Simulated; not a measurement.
## Ga2AsP: single-point calculation

- system: Ga2AsP (R3m, 8 atoms in the cell)
- method: DFT PBEsol, scalar-relativistic, plane waves, PAW, no spin polarisation

The structure derives from a Materials Project entry. It belongs to a series of runs on one base structure; here: the relaxed cell repeated 2 times. Figures and captions count atoms from 1; the log counts them from 0 in places.

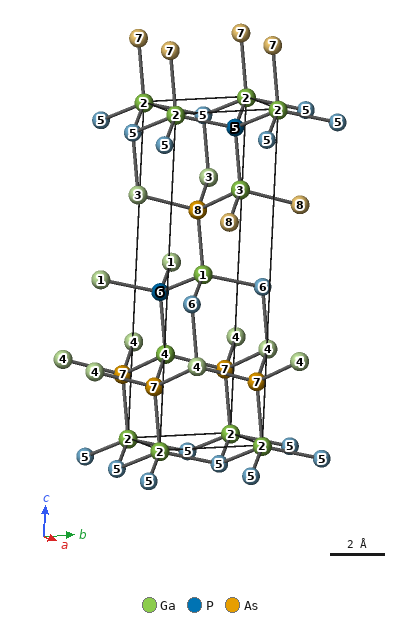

**Figure 1.** The input geometry (ball-and-stick view of the cell of the calculation, seen slightly off an axis; neighbours outside the cell are drawn fainter; atoms are numbered from 1 in the order of the input).

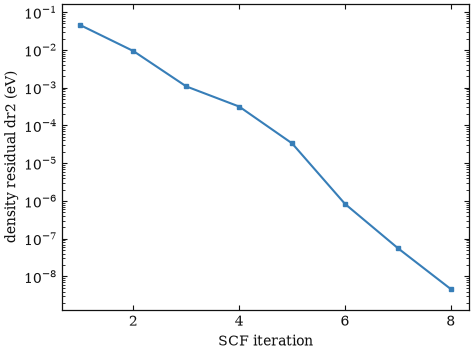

**Figure 2.** Convergence of the self-consistent field: density residual dr2 against the SCF iteration. The residual falls at every step.

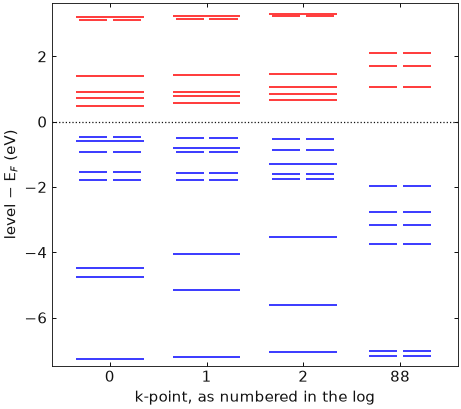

**Figure 3.** Kohn–Sham levels near the Fermi level (dotted) at the few k-points that the log prints; levels within 0.02 eV of each other stand side by side. Among these points the highest filled and lowest empty levels are 0.95 eV apart, which is the gap on the mesh.

The input and output of the run follow.

The input:
```yaml
crystal:
  lattice:
    - [1.9610798073, -3.396689864, 0.0]
    - [3.9221596147, 0.0, 0.0]
    - [1.9610798073, -1.1322299547, 12.817255402]
  atoms:
    - { symbol: Ga, position: [0.5012483085, 0.5012483085, 0.4962550744] }
    - { symbol: Ga, position: [0.0012483085, 0.0012483085, 0.9962550744] }
    - { symbol: Ga, position: [0.7487106806, 0.7487106806, 0.7538679582] }
    - { symbol: Ga, position: [0.2487106806, 0.2487106806, 0.2538679582] }
    - { symbol: P, position: [0.6874445259, 0.6874445259, 0.9376664223] }
    - { symbol: P, position: [0.1874445259, 0.1874445259, 0.4376664223] }
    - { symbol: As, position: [0.9375964899, 0.9375964899, 0.1872105302] }
    - { symbol: As, position: [0.4375964899, 0.4375964899, 0.6872105302] }
basis:
  ecutwfc: 420
kpoints:
  mp_grid: { grid: [6, 6, 8] }
hamiltonian:
  xc: pbesol
scf:
  occupations: { method: gaussian, width: 0.05 }
output:
  forces: true
  stress: true
  eigenvalues: true
```

Command:
```bash
dft run input.yaml --threads 1 --pin off --max-ram 2560MiB --backend cpu --events-out ev --progress --plain --runs-dir out
```

Log:
```
Warning: crystal.symmetry: narrowed to the stabiliser of the k-point mesh — unitary ops 12 → 4; excluded 8 operations that carry a point of the 6×6×8 mesh (shift [0, 0, 0]) off the mesh (the run samples exactly the mesh kpoints.mp_grid names, as under crystal.symmetry.detect: false, and its converged state has the mesh's symmetry, not the crystal's; ε∞, the Born charges and the force constants of a linear response (`dielectric:` by the response, `phonons.method: dfpt`) are averaged over those of the crystal's operations that the state keeps within a tolerance, where `mesh_tensors`, `unaveraged_element` or `gamma_mean_max_change_ev_ang2` stands beside them; a row that `dielectric.field_direction` solves alone is averaged likewise, with nothing beside; a Γ-centred mesh of equal divisions is mapped onto itself by every operation and keeps the whole group, as does a half-shifted one under kpoints.further_shifts: images)
Engine: dft, x86_64-unknown-linux-gnu
Pseudopotentials: kind: paw
Pseudopotential: Ga, paw, valence charge 13, recommended cutoff 420 eV (normal), Ga.paw
Pseudopotential: P, paw, valence charge 5, recommended cutoff 420 eV (normal), P.paw
Pseudopotential: As, paw, valence charge 15, recommended cutoff 420 eV (normal), As.paw
Functional definition: PBEsol
  exchange = pbesol_x
  correlation = pbesol_c
Crystal: 8 atoms, lattice volume = 170.756 Å³
Basis set: ecut = 420 eV, 3379 PW (Γ), exchange–correlation on 54×54×180 points (8 copies of the dense FFT grid, shifted against one another)
Bands: 56, of which v1, the nominal top of the filled ones, is band 46 counted from 1 (45 counted from 0)
Symmetry: 4 space group operations
k-points: 89 of 288 (time reversal used)
Non-local potential: Ga, projectors of the file, l = 0: 2, l = 1: 2, l = 2: 3, l = 3: 1
Non-local potential: P, projectors of the file, l = 0: 2, l = 1: 2, l = 2: 2
Non-local potential: As, projectors of the file, l = 0: 2, l = 1: 2, l = 2: 3, l = 3: 1
PAW form: soft (Blöchl's): semilocal exchange-correlation on the pseudo side does not see the compensation charge
PAW frozen core: Ga, regenerated for the run's functional, and the local potential with it (the file was generated under x = pbe(κ = 0.804, μ = 0.2195149727645171), c = pbe(β = 0.06672455060314922))
PAW frozen core: P, regenerated for the run's functional, and the local potential with it (the file was generated under x = pbe(κ = 0.804, μ = 0.2195149727645171), c = pbe(β = 0.06672455060314922))
PAW frozen core: As, regenerated for the run's functional, and the local potential with it (the file was generated under x = pbe(κ = 0.804, μ = 0.2195149727645171), c = pbe(β = 0.06672455060314922))
PAW one-centre angular grid: Ga, 590 points (default); XC on 64 Gauss nodes
PAW one-centre angular grid: P, 110 points (default); XC on 64 Gauss nodes
PAW one-centre angular grid: As, 590 points (default); XC on 64 Gauss nodes
Initial density: superposition of atomic densities (neutral atoms: chi_scale 0, normalization atom), corrected by the library's trained network
Initial wavefunctions: pseudopotential atomic-orbital guess
Functional: x = pbesol(κ = 0.804, μ = 0.12345679012345678), c = pbesol(β = 0.046)
SCF iter   1: F=—  HF=-26081.734726 eV  |F-HF|=—  |Δ(HF+E_count)|=         —  Δρ=3.82e-3  dr2=4.51e-2  ethr=1.77e-3  ⟨swp⟩=6.9  Hψ=20051  notcnv=0  defer=27
preconditioner: auto → Resta (q_TF=auto, 2.461 Å⁻¹)  ε∞=3.9  [insulator: Δε(μ)=0.968 eV  Ē_g=14.198 eV  σ=0.050 eV  W_gap=1.00  n_scr=46 (ndim 8)  ℏωp=24.1 eV  f_vac=0.041  D(μ)=0.00/eV (n_scr^D=0)  ε∞_Penn≈3.9]
SCF iter   2: F=—  HF=-26081.716090 eV  |F-HF|=—  |Δ(HF+E_count)|=   1.86e-2  Δρ=1.97e-3  dr2=9.33e-3  ethr=4.90e-5  ⟨swp⟩=2.0  Hψ=6765  notcnv=0  defer=139
SCF iter   3: F=—  HF=-26081.714845 eV  |F-HF|=—  |Δ(HF+E_count)|=   1.24e-3  Δρ=7.81e-4  dr2=1.08e-3  ethr=1.01e-5  ⟨swp⟩=2.0  Hψ=7839  notcnv=0  defer=70
automatic band count: iteration 3 solves 55 bands in place of 56: the levels show a gap, and the empty bands left out lie too high to hold charge; the band table lists the bands solved (type scf.n_extra_bands for more)
SCF iter   4: F=—  HF=-26081.714420 eV  |F-HF|=—  |Δ(HF+E_count)|=   4.25e-4  Δρ=3.22e-4  dr2=3.16e-4  ethr=1.18e-6  ⟨swp⟩=2.0  Hψ=7852  notcnv=0  defer=70
SCF iter   5: F=—  HF=-26081.714500 eV  |F-HF|=—  |Δ(HF+E_count)|=   8.02e-5  Δρ=1.13e-4  dr2=3.35e-5  ethr=3.44e-7  ⟨swp⟩=3.0  Hψ=7859  notcnv=0  defer=70
SCF iter   6: F=—  HF=-26081.714557 eV  |F-HF|=—  |Δ(HF+E_count)|=   5.72e-5  Δρ=2.26e-5  dr2=8.36e-7  ethr=3.64e-8  ⟨swp⟩=2.0  Hψ=7564  notcnv=0  defer=70
SCF iter   7: F=—  HF=-26081.714558 eV  |F-HF|=—  |Δ(HF+E_count)|=   1.39e-6  Δρ=5.52e-6  dr2=5.62e-8  ethr=1.09e-10  ⟨swp⟩=10.4  Hψ=25501  notcnv=0
SCF iter   8: F=-26081.714558 eV  HF=-26081.714558 eV  |F-HF|=4.34e-9  |Δ(HF+E_count)|=   1.83e-8  Δρ=2.28e-6  dr2=4.64e-9  ethr=6.11e-11  ⟨swp⟩=4.6  Hψ=17953  notcnv=0
SCF 1 converged in 8 iterations: F = -26081.714558 eV  dr2 = 4.64e-9
  greatest PAW one-centre occupation: 0.999 electrons in one spin orbital (limit 2), on the As atom at site 7 (counted from 0), in its partial waves of l = 2
SCF converged after 8 iterations
Free energy (F): -26081.714558 eV
Harris-Foulkes:  -26081.714558 eV  (|F-HF|=4.34e-9)
Internal energy: -26081.714558 eV  (E = F + TS)
E sigma→0 (E₀):  -26081.714558 eV
Fermi energy:    8.164327 eV
--- Per-component energies (eV) ---
  E_band       = -753.665868
  E_kinetic    = 811.237499
  E_local      = -12758.516935  (includes V_loc(G=0)·N_el)
  E_nonlocal   = 435.622085
  E_hartree    = 6235.159920
  E_xc         = -553.854875
  E_vxc        = -512.951392  (∫ρ·V_xc dr)
  E_paw        = -12493.044489  (= ΣΔE_a)
  E_vpaw       = -1199.381666  (= ΣTr[D̂ρ^β])
  E_aug_tail   = -0.000452  (compensation charges beyond the density's cutoff)
  E_ewald      = -7763.794271
  E_core_change = 5.476961  (= ΣΔE_core)
  E_smearing   = -0.000000  (= −TS)
  E_closure    = -0.000000  (closes the sum)
  Σ components = -26081.714558   (vs F -26081.714558, Δ=0.00e0)
--- Forces (eV/Å), atoms counted from 1 ---
  atom   1  Ga    -0.00000029     0.00000017    -0.00001009
  atom   2  Ga    -0.00000029     0.00000017    -0.00001009
  atom   3  Ga     0.00000001    -0.00000001    -0.00553034
  atom   4  Ga     0.00000001    -0.00000001    -0.00553034
  atom   5  P      0.00000029    -0.00000017     0.00336063
  atom   6  P      0.00000029    -0.00000017     0.00336063
  atom   7  As    -0.00000002     0.00000001     0.00217827
  atom   8  As    -0.00000002     0.00000001     0.00217827
  max |Σ_I F_I| component: 3.07e-6 eV/Å
--- Stress (GPa, compression-positive) ---
        0.059873       0.000001      -0.000009
        0.000001       0.059874       0.000005
       -0.000009       0.000005      -0.102359
  P = ⅓ Tr σ = 0.0058 GPa (0.058 kbar)
--- Band table (eV; the first three rows and the last of 89) ---
  k-point 0: bands = ["-27.3647", "-27.3647", "-27.3597", "-27.3597", "-27.3597", "-27.3597", "-27.3488", "-27.3488", "-27.3488", "-27.3488", "-7.2167", "-7.2088", "-7.1529", "-7.1529", "-7.1514", "-7.1514", "-7.0798", "-7.0798", "-7.0776", "-7.0776", "-7.0633", "-7.0489", "-7.0001", "-7.0001", "-6.9970", "-6.9970", "-6.9233", "-6.9233", "-6.9227", "-6.9227", "-5.0690", "-4.4598", "-4.1756", "-3.1125", "0.8894", "3.3976", "3.6899", "6.3722", "6.3722", "6.6110", "6.6110", "7.2280", "7.2280", "7.5725", "7.6872", "7.6872", "8.6397", "8.8843", "9.0887", "9.5719", "11.2960", "11.2960", "11.3878", "11.9607", "11.9607"]
  k-point 1: bands = ["-27.3647", "-27.3647", "-27.3597", "-27.3597", "-27.3597", "-27.3597", "-27.3488", "-27.3488", "-27.3488", "-27.3488", "-7.2164", "-7.2091", "-7.1528", "-7.1528", "-7.1515", "-7.1515", "-7.0797", "-7.0797", "-7.0777", "-7.0777", "-7.0627", "-7.0494", "-6.9999", "-6.9999", "-6.9971", "-6.9971", "-6.9233", "-6.9233", "-6.9227", "-6.9227", "-5.0569", "-4.5335", "-4.0877", "-3.1460", "0.9464", "3.0109", "4.1008", "6.3786", "6.3786", "6.5967", "6.5967", "7.2497", "7.2497", "7.3483", "7.6713", "7.6713", "8.7431", "8.9651", "9.0696", "9.5898", "11.3204", "11.3204", "11.4005", "11.9341", "11.9341"]
  k-point 2: bands = ["-27.3647", "-27.3647", "-27.3597", "-27.3597", "-27.3597", "-27.3597", "-27.3488", "-27.3488", "-27.3488", "-27.3488", "-7.2156", "-7.2100", "-7.1527", "-7.1527", "-7.1516", "-7.1516", "-7.0795", "-7.0795", "-7.0779", "-7.0779", "-7.0611", "-7.0510", "-6.9996", "-6.9996", "-6.9974", "-6.9974", "-6.9232", "-6.9232", "-6.9228", "-6.9228", "-5.0209", "-4.6582", "-3.9215", "-3.2407", "1.1115", "2.5386", "4.6462", "6.3975", "6.3975", "6.5603", "6.5603", "6.8827", "7.3078", "7.3078", "7.6260", "7.6260", "8.8158", "9.0228", "9.2271", "9.6276", "11.3898", "11.3898", "11.4560", "11.8588", "11.8588"]
  k-point 88: bands = ["-27.3638", "-27.3638", "-27.3601", "-27.3601", "-27.3592", "-27.3592", "-27.3489", "-27.3489", "-27.3475", "-27.3475", "-7.2409", "-7.2409", "-7.1810", "-7.1810", "-7.1256", "-7.1256", "-7.0968", "-7.0968", "-7.0668", "-7.0668", "-7.0626", "-7.0626", "-6.9903", "-6.9903", "-6.9704", "-6.9704", "-6.9385", "-6.9385", "-6.9157", "-6.9157", "-3.0818", "-3.0818", "-2.4487", "-2.4487", "0.9903", "0.9903", "1.1539", "1.1539", "4.4089", "4.4089", "5.0094", "5.0094", "5.4042", "5.4042", "6.1924", "6.1924", "9.2395", "9.2395", "9.8763", "9.8763", "10.2762", "10.2762", "11.9396", "11.9396", "12.8751"]
```

Key numbers:

| quantity | value |
| --- | --- |
| outcome | converged |
| space group (tolerance 0.01 Å) | R3m (160) |
| electrons treated | 92 |
| free energy | −26081.7146 eV |
| Fermi energy | 8.164 eV |
| gap on the k-point mesh | 0.95 eV |
| pressure | 0.01 GPa |
| largest force (length of the vector) | 0.006 eV/Å |
| hardware | 1 thread of Intel Xeon @ 2.50GHz (Skylake/Cascade Lake), 32 GiB of memory available, shared host |
| wall time | 87 s |
| peak memory | 0.86 GiB |

Notes:

Warnings of the run: the k-point mesh lowers the symmetry that the run can use.
